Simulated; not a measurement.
# The crystal structure of ZrH

ZrH (space group P4₂/mmc, No. 131), a = 3.231 Å and c = 5.022 Å. Cell and atoms were relaxed with PBE.

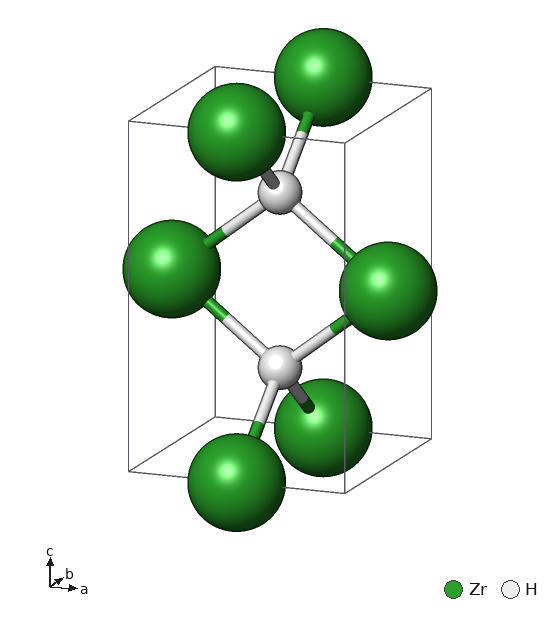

An atom on a face belongs half to this cell, one on an edge a quarter and one at a corner an eighth, since the neighbouring cells share it. That gives:

| element | place | drawn | share of each | atoms |
| --- | --- | --- | --- | --- |
| Zr | on an edge | 4 | 1/4 | 1 |
| Zr | on a face | 2 | 1/2 | 1 |
| H | inside | 2 | 1 | 2 |

So the cell holds 2 Zr and 2 H, which is two formula units of ZrH.

Its volume is 52.42 Å³ and the atoms in it weigh 184.46 u, so the density is 184.46 × 1.6605 / 52.42 = 5.84 g/cm³.

Whether ZrH takes this structure at room conditions isn't tested here.

Measured cost: 6.4 s on 1 thread of AMD EPYC 9R45 (Zen 5), shared host (cell relaxation, PBE, ZrH, 4 atoms, k-mesh 12×12×8, cutoff 420 eV).
